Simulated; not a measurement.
TiO2 (I4/m), computed twice by G0W0.

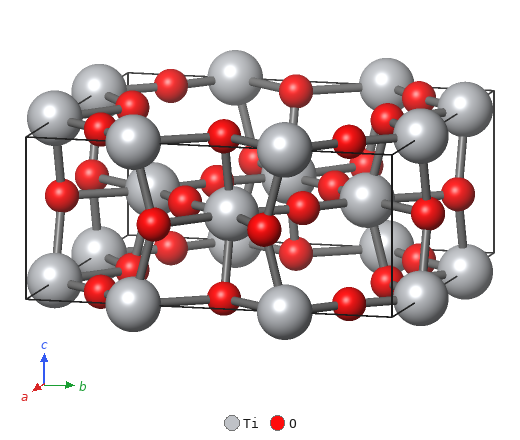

The structure (titanium light grey, oxygen red). Some periodic images of atoms are drawn too.

```xyz
12
Lattice="-4.3508 4.3508 1.8876 4.3508 -4.3508 1.8876 4.3508 4.3508 -1.8876" Properties=species:S:1:pos:R:3 pbc="T T T"
Ti    0.0248    2.5433    0.0000
Ti    6.1582    0.0248    0.0000
Ti   -1.8075    4.3259    1.8876
Ti    4.3259    1.8075    1.8876
O     1.3121    4.3409    0.0000
O     2.9620   -2.9441    1.8876
O     4.3606    1.3121    0.0000
O     1.4067    1.3888    0.0000
O     2.9441    2.9620    1.8876
O    -0.0099    3.0387    1.8876
O     1.3888    7.2948    0.0000
O     3.0387    0.0099    1.8876
```

The cell and positions are those that the Materials Project relaxed with its own functionals (PBE, PBE+U or r2SCAN), kept fixed. This is not the form that TiO2 usually takes at ambient conditions.

The first (start LDA, 4×4×4 mesh, 114 empty bands, screening to 150 eV, PAW set soft_1 files; 1 × NVIDIA H100 80GB HBM3 (shared by 6 runs) with 2 threads of AMD EPYC 7R13 (Zen 3), shared host) gave, on its mesh: starting gap 1.53 eV, G0W0 gap 3.31 eV, RPA ε∞ (mean) 6.12, 28 s.

The second gave: starting gap 1.53 eV, G0W0 gap 3.34 eV, RPA ε∞ (mean) 6.31, 85 s.

**Question.** What was changed in the input? Choose among start, files, mesh, bands and cutoff, frequency model or another key.

Changed: empty bands from 114 to 596 and screening cutoff (eV) from 150 to 50. The starting gap stayed, which rules out the functional and points to the GW step. Other changes could give like numbers; this is the one that was made.

Limits: not at the basis limit.

[Paths, hosts, dates, memory and timing lines, banners, echoed tables and standing remarks are left out of the program output.]

[Logs are printed without paths, hosts, clocks, repeated set-up lines and the standing remarks that a program may print on its own settings, such as how far it seeks lower states.]

[Runs of the session that timed out or met a known fault of the program may be left out.]

[Cells called generated may have been cut or substituted from an entry of the Crystallography Open Database or the Materials Project.]

[Hosts, paths, dates, database ids (printed as entryN), source tags and the programs' standing remarks are cut or masked in the printed files.]
